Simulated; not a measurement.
**Run report: Sr₃Ti₂O₇, geometry relaxation (part 1 of 2)**

System: Sr₃Ti₂O₇ (I4/mmm, 12 atoms in the cell).
Method: DFT, PBE, plane waves, PAW, no spin polarisation.

The structure derives from an entry of the Crystallography Open Database.

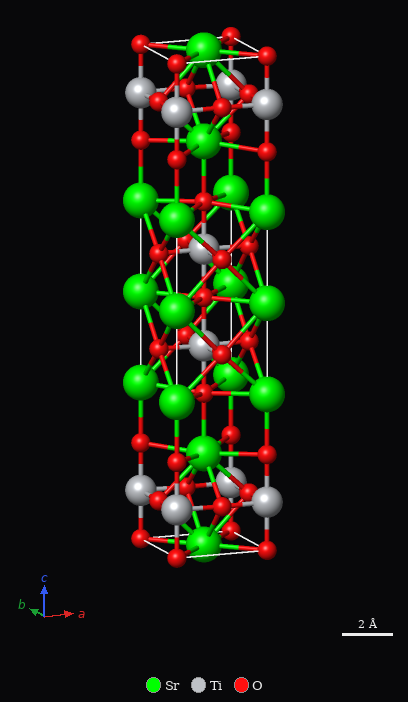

Figure 1. The input geometry (ball-and-stick view of the cell 2 times as large as that of the calculation, set on its symmetry axes, seen slightly off an axis).

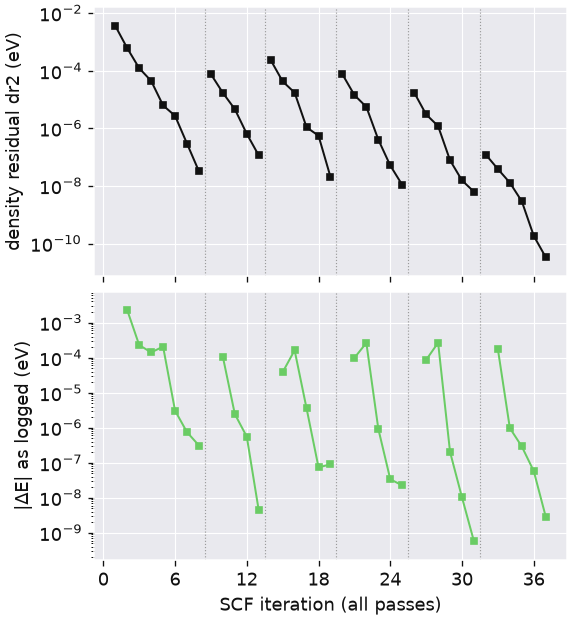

Figure 2. Convergence of the self-consistent field: density residual dr2 and size of the energy change against the SCF iteration. The dotted lines part the SCF passes of the relaxation: geometry steps, rejected trials and re-solves on a re-selected basis. The 6 passes take 5 to 8 iterations each, 37 in all.

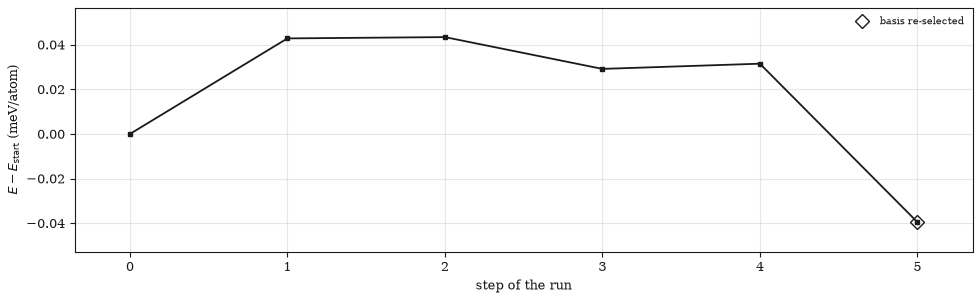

Figure 3. Progress of the relaxation, step by step (the first geometry is step 0 here and step 1 in the log). The atoms keep their places relative to the cell (all moves are under 0.005 Å). Over 4 geometry steps the energy rises by next to nothing (0.0 meV per atom). Largest force component: 0.014 eV/Å at the start, 0.0011 eV/Å at the end. Pressure: 0.23 GPa at the start and 0.00 GPa at the end. A last SCF at the same geometry on a re-selected plane-wave basis shifts the energy by −0.1 meV per atom.

These pictures come from the run below.

### The input
```yaml
crystal:
  lattice:
    - [-1.9644766066, 1.9644766066, 10.2399668965]
    - [1.9644766066, -1.9644766066, 10.2399668965]
    - [1.9644766066, 1.9644766066, -10.2399668965]
  atoms:
    - { symbol: Sr, position: [0.5, 0.5, 0.0] }
    - { symbol: Sr, position: [0.3157272166, 0.3157272166, 0.0] }
    - { symbol: Sr, position: [0.6842727834, 0.6842727834, 0.0] }
    - { symbol: Ti, position: [0.0977736455, 0.0977736455, 0.0] }
    - { symbol: Ti, position: [0.9022263545, 0.9022263545, 0.0] }
    - { symbol: O, position: [0.0, 0.0, 0.0] }
    - { symbol: O, position: [0.1937687695, 0.1937687695, 0.0] }
    - { symbol: O, position: [0.8062312305, 0.8062312305, 0.0] }
    - { symbol: O, position: [0.5963146635, 0.0963146635, 0.5] }
    - { symbol: O, position: [0.0963146635, 0.5963146635, 0.5] }
    - { symbol: O, position: [0.4036853365, 0.9036853365, 0.5] }
    - { symbol: O, position: [0.9036853365, 0.4036853365, 0.5] }
basis:
  ecutwfc: 420
kpoints:
  mp_grid: { grid: [4, 4, 4] }
hamiltonian:
  xc: pbe
scf:
  occupations: { method: gaussian, width: 0.02 }
output:
  forces: true
  stress: true
  eigenvalues: true
  write_density: true
  write_potential: true
  elf: true
  volumetric_format: npy
relax:
  adjacent_minimum: "off"
  f_tol: 0.005
  max_steps: 80
  cell: { stress_tol: 0.05 }
```

Launched with:
```bash
dft run input.yaml --threads 2 --pin off --max-ram 5120MiB --backend cpu --events-out ev --progress --plain --runs-dir out
```

### The program's output
```
basis.fft_grid_basis auto: the FFT boxes are laid along the combinations [[1, -1, 0], [0, 1, 0], [1, 0, 1]] of the cell's own vectors, 5.556, 10.610 and 3.929 Å long. The dense box has 40×72×27 points. Along the cell's own vectors, as sized, it would have 72×72×72, 4.80 times as many. Of the 16 symmetry operations that the crystal satisfies within crystal.symmetry.tolerance (time reversal apart; of a slab, those that keep its plane) the dense box along the cell's own vectors carries 16, and the one as laid loses 14 of those. basis.fft_grid_basis: typed keeps the cell's own vectors: state it where this run's energies or levels are differenced outside the engine with another run's, or held beside a run that keeps those vectors. Those combinations have planes normal to reciprocal vector 3, as the cell's own vectors have. Each planar average written beside output.write_density, output.write_potential has a row for each plane of the box: 27. The volumetric files lie along those combinations, not along the cell's own vectors: a cube or XSF file states them, and fields.json those of NumPy files.
Engine: dft, aarch64-unknown-linux-gnu
Pseudopotentials: kind: paw
Pseudopotential: Sr, paw, valence charge 10, recommended cutoff 420 eV (normal), Sr.paw
Pseudopotential: Ti, paw, valence charge 12, recommended cutoff 420 eV (normal), Ti.paw
Pseudopotential: O, paw, valence charge 6, recommended cutoff 420 eV (normal), O.paw
Functional definition: PBE
  parameter kappa = 0.804
  parameter beta = 0.06672455060314922
  exchange = pbe_x(kappa = kappa, mu = beta*pi^2/3)
  correlation = pbe_c(beta = beta)
Crystal: 12 atoms, lattice volume = 158.071 Å³
Basis set: ecut = 420 eV, 3079 PW (Γ), FFT grids on a1−a2, a2, a1+a3, exchange–correlation on 80×144×54 points (8 copies of the dense FFT grid, shifted against one another)
Bands: 60, of which v1, the nominal top of the filled ones, is band 48 counted from 1 (47 counted from 0)
Symmetry: 16 space group operations
Space group: I4/mmm (ITA 139), of the structure as read, at distance tolerance 5.4e-5 Å
k-points: 13 of 64
Non-local potential: Sr, projectors of the file, l = 0: 3, l = 1: 2, l = 2: 2
Non-local potential: Ti, projectors of the file, l = 0: 3, l = 1: 2, l = 2: 3, l = 3: 1
Non-local potential: O, projectors of the file, l = 0: 2, l = 1: 2, l = 2: 1
PAW form: soft (Blöchl's): semilocal exchange-correlation on the pseudo side does not see the compensation charge
PAW one-centre angular grid: Sr, 110 points (default); XC on 64 Gauss nodes
PAW one-centre angular grid: Ti, 590 points (default); XC on 64 Gauss nodes
PAW one-centre angular grid: O, 110 points (default); XC on 64 Gauss nodes
Initial density: superposition of atomic densities (neutral atoms: chi_scale 0, normalization atom), corrected by the library's trained network
Initial wavefunctions: pseudopotential atomic-orbital guess
Functional: x = pbe(κ = 0.804, μ = 0.2195149727645171), c = pbe(β = 0.06672455060314922)
SCF iter   1: F=—  HF=-19623.832566 eV  |F-HF|=—  |Δ(HF+E_count)|=         —  Δρ=1.52e-3  dr2=3.63e-3  ethr=1.77e-3  ⟨swp⟩=8.5  Hψ=3705  notcnv=0
preconditioner: auto → Resta (q_TF=auto, 2.511 Å⁻¹)  ε∞=5.1  [insulator: Δε(μ)=1.911 eV  Ē_g=12.584 eV  σ=0.020 eV  W_gap=1.00  n_scr=44 (ndim 8)  ℏωp=25.4 eV  f_vac=0.017  D(μ)=0.00/eV (n_scr^D=0)  ε∞_Penn≈5.1]
SCF iter   2: F=—  HF=-19623.834845 eV  |F-HF|=—  |Δ(HF+E_count)|=   2.28e-3  Δρ=8.04e-4  dr2=6.10e-4  ethr=3.78e-6  ⟨swp⟩=3.1  Hψ=1755  notcnv=0  defer=73
SCF iter   3: F=—  HF=-19623.835074 eV  |F-HF|=—  |Δ(HF+E_count)|=   2.29e-4  Δρ=4.29e-4  dr2=1.23e-4  ethr=6.35e-7  ⟨swp⟩=2.0  Hψ=1162  notcnv=0  defer=73
SCF iter   4: F=—  HF=-19623.835215 eV  |F-HF|=—  |Δ(HF+E_count)|=   1.41e-4  Δρ=2.02e-4  dr2=4.45e-5  ethr=1.28e-7  ⟨swp⟩=2.0  Hψ=1184  notcnv=0  defer=73
SCF iter   5: F=—  HF=-19623.835421 eV  |F-HF|=—  |Δ(HF+E_count)|=   2.06e-4  Δρ=5.39e-5  dr2=6.26e-6  ethr=4.64e-8  ⟨swp⟩=2.1  Hψ=1157  notcnv=0  defer=73
SCF iter   6: F=—  HF=-19623.835424 eV  |F-HF|=—  |Δ(HF+E_count)|=   3.07e-6  Δρ=3.57e-5  dr2=2.73e-6  ethr=6.52e-9  ⟨swp⟩=2.0  Hψ=1132  notcnv=0  defer=73
SCF iter   7: F=—  HF=-19623.835424 eV  |F-HF|=—  |Δ(HF+E_count)|=   7.46e-7  Δρ=1.16e-5  dr2=2.97e-7  ethr=2.85e-9  ⟨swp⟩=2.0  Hψ=1127  notcnv=0  defer=73
SCF iter   8: F=-19623.835425 eV  HF=-19623.835425 eV  |F-HF|=5.94e-9  |Δ(HF+E_count)|=   3.10e-7  Δρ=4.88e-6  dr2=3.22e-8  ethr=1.04e-10  ⟨swp⟩=17.1  Hψ=6297  notcnv=0
SCF 1 converged in 8 iterations: F = -19623.835425 eV  dr2 = 3.22e-8
  greatest PAW one-centre occupation: 0.999 electrons in one spin orbital (limit 2), on the Ti atom at site 4 (counted from 0), in its partial waves of l = 0
relax step   1: F+E_penalty+E_count = -19623.83542479 eV  Δ(F+E_penalty+E_count) = +0.000e0 eV  max|allowed force component| = 1.405e-2 eV/Å  Δτ_max = 0.0000 Å  P = +0.230 GPa  Ω = 158.071 Å³  (8 SCF iters, dr2 threshold 1.00e-7 eV, accepted)
Crystal: 12 atoms, lattice volume = 158.326 Å³
Initial density: handed on by an earlier stage of this run
Initial wavefunctions: those handed on with the density
iter 1 solved again at ethr=8.46e-8 eV; its pass at ethr=3.10e-3 eV (dr2=8.12e-5 eV) is discarded
SCF iter   1: F=—  HF=-19623.835019 eV  |F-HF|=—  |Δ(HF+E_count)|=         —  Δρ=2.35e-4  dr2=7.60e-5  ethr=8.46e-8  ⟨swp⟩=3.2  Hψ=3593  notcnv=0
preconditioner: auto → Resta (q_TF=auto, 2.510 Å⁻¹)  ε∞=5.1  [insulator: Δε(μ)=1.908 eV  Ē_g=12.579 eV  σ=0.020 eV  W_gap=1.00  n_scr=44 (ndim 8)  ℏωp=25.4 eV  f_vac=0.018  D(μ)=0.00/eV (n_scr^D=0)  ε∞_Penn≈5.1]
SCF iter   2: F=—  HF=-19623.834914 eV  |F-HF|=—  |Δ(HF+E_count)|=   1.05e-4  Δρ=1.04e-4  dr2=1.71e-5  ethr=7.91e-8  ⟨swp⟩=2.0  Hψ=1258  notcnv=0
SCF iter   3: F=—  HF=-19623.834911 eV  |F-HF|=—  |Δ(HF+E_count)|=   2.45e-6  Δρ=5.40e-5  dr2=4.64e-6  ethr=1.78e-8  ⟨swp⟩=2.2  Hψ=1109  notcnv=0
SCF iter   4: F=—  HF=-19623.834911 eV  |F-HF|=—  |Δ(HF+E_count)|=   5.53e-7  Δρ=2.07e-5  dr2=6.45e-7  ethr=4.83e-9  ⟨swp⟩=2.0  Hψ=1145  notcnv=0
SCF iter   5: F=-19623.834911 eV  HF=-19623.834911 eV  |F-HF|=2.55e-8  |Δ(HF+E_count)|=   4.35e-9  Δρ=9.12e-6  dr2=1.15e-7  ethr=3.29e-10  ⟨swp⟩=12.8  Hψ=6210  notcnv=0
SCF 2 converged in 5 iterations: F = -19623.834911 eV  dr2 = 1.15e-7
relax step   2: F+E_penalty+E_count = -19623.83491083 eV  Δ(F+E_penalty+E_count) = +5.140e-4 eV  max|allowed force component| = 1.972e-2 eV/Å  Δτ_max = 0.0017 Å  P = -0.015 GPa  Ω = 158.326 Å³  energy of the carried Pulay correction = -8.162e-4 eV  (5 SCF iters, dr2 threshold 3.16e-7 eV, accepted)
Crystal: 12 atoms, lattice volume = 158.359 Å³
iter 1 solved again at ethr=2.06e-7 eV; its pass at ethr=3.10e-3 eV (dr2=1.98e-4 eV) is discarded
SCF iter   1: F=—  HF=-19623.834785 eV  |F-HF|=—  |Δ(HF+E_count)|=         —  Δρ=2.60e-4  dr2=2.35e-4  ethr=2.06e-7  ⟨swp⟩=3.1  Hψ=3783  notcnv=0
preconditioner: auto → Resta (q_TF=auto, 2.510 Å⁻¹)  ε∞=5.1  [insulator: Δε(μ)=1.900 eV  Ē_g=12.576 eV  σ=0.020 eV  W_gap=1.00  n_scr=44 (ndim 8)  ℏωp=25.4 eV  f_vac=0.018  D(μ)=0.00/eV (n_scr^D=0)  ε∞_Penn≈5.1]
SCF iter   2: F=—  HF=-19623.834746 eV  |F-HF|=—  |Δ(HF+E_count)|=   3.84e-5  Δρ=1.50e-4  dr2=4.27e-5  ethr=2.06e-7  ⟨swp⟩=2.0  Hψ=1137  notcnv=0
SCF iter   3: F=—  HF=-19623.834908 eV  |F-HF|=—  |Δ(HF+E_count)|=   1.62e-4  Δρ=7.90e-5  dr2=1.74e-5  ethr=4.44e-8  ⟨swp⟩=2.0  Hψ=1289  notcnv=0
SCF iter   4: F=—  HF=-19623.834905 eV  |F-HF|=—  |Δ(HF+E_count)|=   3.55e-6  Δρ=2.42e-5  dr2=1.09e-6  ethr=1.81e-8  ⟨swp⟩=2.0  Hψ=1135  notcnv=0
SCF iter   5: F=—  HF=-19623.834904 eV  |F-HF|=—  |Δ(HF+E_count)|=   7.38e-8  Δρ=1.97e-5  dr2=5.55e-7  ethr=1.13e-9  ⟨swp⟩=2.0  Hψ=1250  notcnv=0
SCF iter   6: F=-19623.834904 eV  HF=-19623.834904 eV  |F-HF|=6.75e-9  |Δ(HF+E_count)|=   8.99e-8  Δρ=4.09e-6  dr2=2.06e-8  ethr=5.49e-11  ⟨swp⟩=9.1  Hψ=5853  notcnv=0
SCF 3 converged in 6 iterations: F = -19623.834904 eV  dr2 = 2.06e-8
relax step   3: F+E_penalty+E_count = -19623.83490435 eV  Δ(F+E_penalty+E_count) = +6.480e-6 eV  max|allowed force component| = 2.060e-2 eV/Å  Δτ_max = 0.0024 Å  P = -0.055 GPa  Ω = 158.359 Å³  energy of the carried Pulay correction = -9.203e-4 eV  (6 SCF iters, dr2 threshold 5.27e-8 eV, accepted)
Crystal: 12 atoms, lattice volume = 158.312 Å³
iter 1 solved again at ethr=7.54e-8 eV; its pass at ethr=3.10e-3 eV (dr2=7.23e-5 eV) is discarded
SCF iter   1: F=—  HF=-19623.834911 eV  |F-HF|=—  |Δ(HF+E_count)|=         —  Δρ=1.41e-4  dr2=7.50e-5  ethr=7.54e-8  ⟨swp⟩=2.8  Hψ=3270  notcnv=0
preconditioner: auto → Resta (q_TF=auto, 2.510 Å⁻¹)  ε∞=5.1  [insulator: Δε(μ)=1.903 eV  Ē_g=12.580 eV  σ=0.020 eV  W_gap=1.00  n_scr=44 (ndim 8)  ℏωp=25.4 eV  f_vac=0.018  D(μ)=0.00/eV (n_scr^D=0)  ε∞_Penn≈5.1]
SCF iter   2: F=—  HF=-19623.834813 eV  |F-HF|=—  |Δ(HF+E_count)|=   9.85e-5  Δρ=7.21e-5  dr2=1.43e-5  ethr=7.54e-8  ⟨swp⟩=2.0  Hψ=1005  notcnv=0
SCF iter   3: F=—  HF=-19623.835076 eV  |F-HF|=—  |Δ(HF+E_count)|=   2.63e-4  Δρ=4.82e-5  dr2=5.56e-6  ethr=1.49e-8  ⟨swp⟩=2.0  Hψ=1206  notcnv=0
SCF iter   4: F=—  HF=-19623.835075 eV  |F-HF|=—  |Δ(HF+E_count)|=   9.26e-7  Δρ=1.36e-5  dr2=4.06e-7  ethr=5.79e-9  ⟨swp⟩=2.0  Hψ=1043  notcnv=0
SCF iter   5: F=—  HF=-19623.835075 eV  |F-HF|=—  |Δ(HF+E_count)|=   3.38e-8  Δρ=5.51e-6  dr2=5.14e-8  ethr=4.23e-10  ⟨swp⟩=2.1  Hψ=1021  notcnv=0
SCF iter   6: F=-19623.835075 eV  HF=-19623.835075 eV  |F-HF|=5.17e-9  |Δ(HF+E_count)|=   2.25e-8  Δρ=2.69e-6  dr2=1.09e-8  ethr=3.96e-11  ⟨swp⟩=11.0  Hψ=5251  notcnv=0
SCF 4 converged in 6 iterations: F = -19623.835075 eV  dr2 = 1.09e-8
relax step   4: F+E_penalty+E_count = -19623.83507469 eV  Δ(F+E_penalty+E_count) = -1.703e-4 eV  max|allowed force component| = 1.412e-2 eV/Å  Δτ_max = 0.0016 Å  P = +0.022 GPa  Ω = 158.312 Å³  energy of the carried Pulay correction = -7.716e-4 eV  (6 SCF iters, dr2 threshold 3.81e-8 eV, accepted)
iter 1 solved again at ethr=1.70e-8 eV; its pass at ethr=3.10e-3 eV (dr2=1.63e-5 eV) is discarded
SCF iter   1: F=—  HF=-19623.834867 eV  |F-HF|=—  |Δ(HF+E_count)|=         —  Δρ=6.60e-5  dr2=1.75e-5  ethr=1.70e-8  ⟨swp⟩=2.5  Hψ=3117  notcnv=0
preconditioner: auto → Resta (q_TF=auto, 2.510 Å⁻¹)  ε∞=5.1  [insulator: Δε(μ)=1.905 eV  Ē_g=12.580 eV  σ=0.020 eV  W_gap=1.00  n_scr=44 (ndim 8)  ℏωp=25.4 eV  f_vac=0.018  D(μ)=0.00/eV (n_scr^D=0)  ε∞_Penn≈5.1]
SCF iter   2: F=—  HF=-19623.834781 eV  |F-HF|=—  |Δ(HF+E_count)|=   8.64e-5  Δρ=3.29e-5  dr2=3.04e-6  ethr=1.70e-8  ⟨swp⟩=2.0  Hψ=1304  notcnv=0
SCF iter   3: F=—  HF=-19623.835047 eV  |F-HF|=—  |Δ(HF+E_count)|=   2.66e-4  Δρ=2.24e-5  dr2=1.20e-6  ethr=3.16e-9  ⟨swp⟩=2.0  Hψ=1194  notcnv=0
SCF iter   4: F=—  HF=-19623.835047 eV  |F-HF|=—  |Δ(HF+E_count)|=   2.02e-7  Δρ=6.08e-6  dr2=7.76e-8  ethr=1.25e-9  ⟨swp⟩=2.0  Hψ=961  notcnv=0
SCF iter   5: F=—  HF=-19623.835047 eV  |F-HF|=—  |Δ(HF+E_count)|=   1.02e-8  Δρ=3.19e-6  dr2=1.56e-8  ethr=8.08e-11  ⟨swp⟩=2.1  Hψ=1067  notcnv=0
SCF iter   6: F=-19623.835047 eV  HF=-19623.835047 eV  |F-HF|=3.42e-9  |Δ(HF+E_count)|=  5.68e-10  Δρ=2.00e-6  dr2=6.30e-9  ethr=1.30e-11  ⟨swp⟩=9.5  Hψ=4900  notcnv=0
SCF 5 converged in 6 iterations: F = -19623.835047 eV  dr2 = 6.30e-9
relax step   5: F+E_penalty+E_count = -19623.83504678 eV  Δ(F+E_penalty+E_count) = +2.791e-5 eV  max|allowed force component| = 1.112e-3 eV/Å  Δτ_max = 0.0007 Å  P = -0.005 GPa  Ω = 158.326 Å³  energy of the carried Pulay correction = -8.168e-4 eV  (6 SCF iters, dr2 threshold 1.25e-8 eV, accepted)
Initial wavefunctions: pseudopotential atomic-orbital guess (no wavefunctions were taken with the density)
iter 1 solved again at ethr=9.48e-7 eV; its pass at ethr=3.10e-3 eV (dr2=9.10e-4 eV) is discarded
```

Time and hardware: the PBE cell relaxation behind this (12 atoms in its input) took 33 s of wall time on 2 threads of Arm Neoverse V1, with a peak memory of 0.51 GiB. The host was shared with other jobs. The program was a development build.
